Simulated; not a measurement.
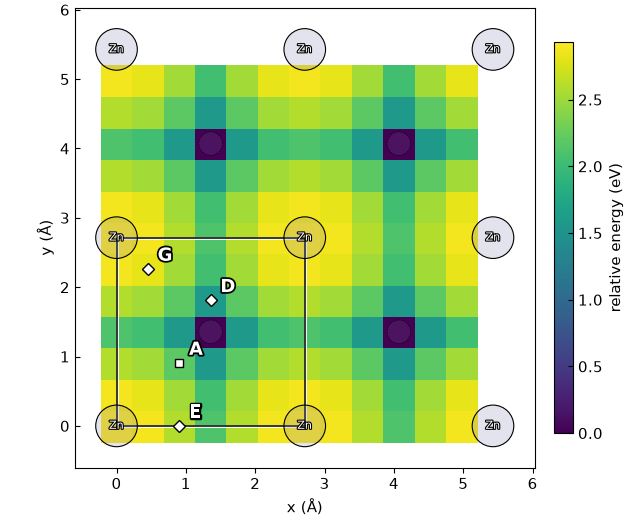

N on a Zn(100) slab cut from the Fm-3m phase, its upper half relaxed before the scan (3 atoms of substrate and one adsorbate in a 1 × 1 cell). 
- N is moved over the surface cell; relaxed at each place: the height of the adsorbate's atoms; substrate rigid; the origin of the map has the adsorbate above Zn3.
- Places are given modulo a cell vector. The map is drawn in real space over the plane of the surface.
- The grid has 6 × 6 points; 10 points were computed and 26 follow by symmetry.
- Energies are in eV, from the lowest grid point.
- The relaxed height changes by up to 0.8 Å between neighbouring points. With one adsorbate in each 1 × 1 cell, its nearest image is 2.7 Å away, so neighbouring adsorbates interact.
- The calculation used DFT PBEsol, scalar-relativistic, plane waves, PAW. Settings: cutoff 420 eV, k-mesh 10×10×1, gaussian smearing 0.1 eV, no spin polarisation.

The picture shows one coloured cell a grid point, labelled circles for the atoms of the top layer and small ones for the second layer, the outline of one cell of the 2 × 2 shown, lettered points.

Is A the lowest point of the computed grid?

No. A lies 2.20 eV above the lowest grid point, which is at a fourfold hollow over a second-layer Zn atom, (3/6, 3/6) of the cell vectors.

Rank the lettered points by energy, lowest first.

D (1.58 eV), A (2.20 eV), E (2.60 eV), G (2.82 eV).

Cost: the run behind this (4 atoms in its input) needed 7.4 min (wall time) on one thread of Arm Neoverse V2. Command: `dft run input.yaml --threads 1 --pin off --max-ram 3072MiB --backend cpu --events-out ev --progress --plain --runs-dir out`. The host was shared, and the program was a development build.
